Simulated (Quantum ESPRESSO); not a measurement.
# PbO seen along its three axes

Litharge (PbO), tetragonal, space group P4/nmm (No. 129); a = 4.041 Å and c = 5.125 Å. Cell and atoms were relaxed with PBE with D2 dispersion in Quantum ESPRESSO.

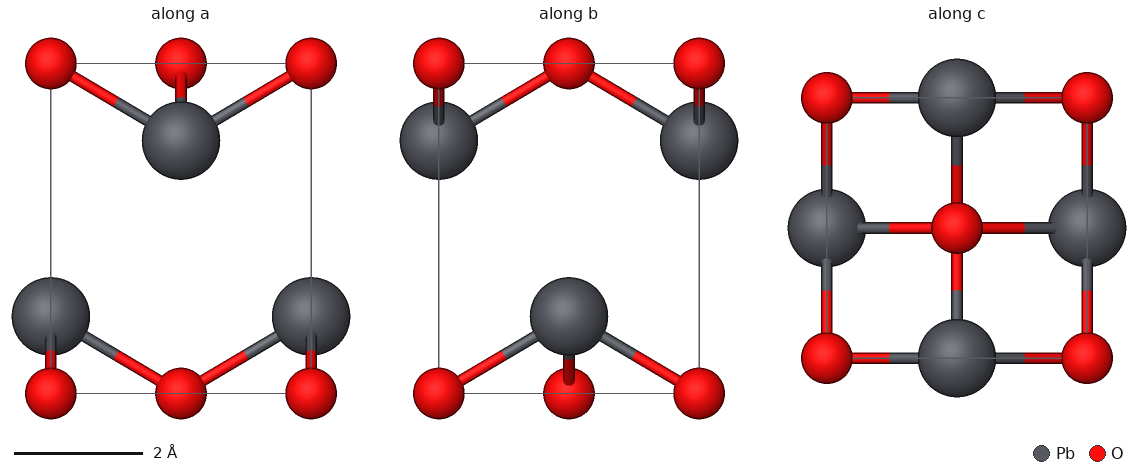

Down c the outline of the cell is a square, 4.04 Å on a side. The other two views show the cell's height c = 5.12 Å.

Atoms that lie behind one another merge in such a view: the 14 balls drawn show at 9 places down a, 9 places down b and 9 places down c.

Measured cost: 2.5 min on 4 MPI ranks of Intel Xeon Platinum 8488C (Sapphire Rapids), shared host (Quantum ESPRESSO's pw.x, cell relaxation, PBE+D2, PbO, 4 atoms, k-mesh 6×6×4, cutoff 612.3 eV).

[This study's Quantum ESPRESSO runs used version 7.5.]
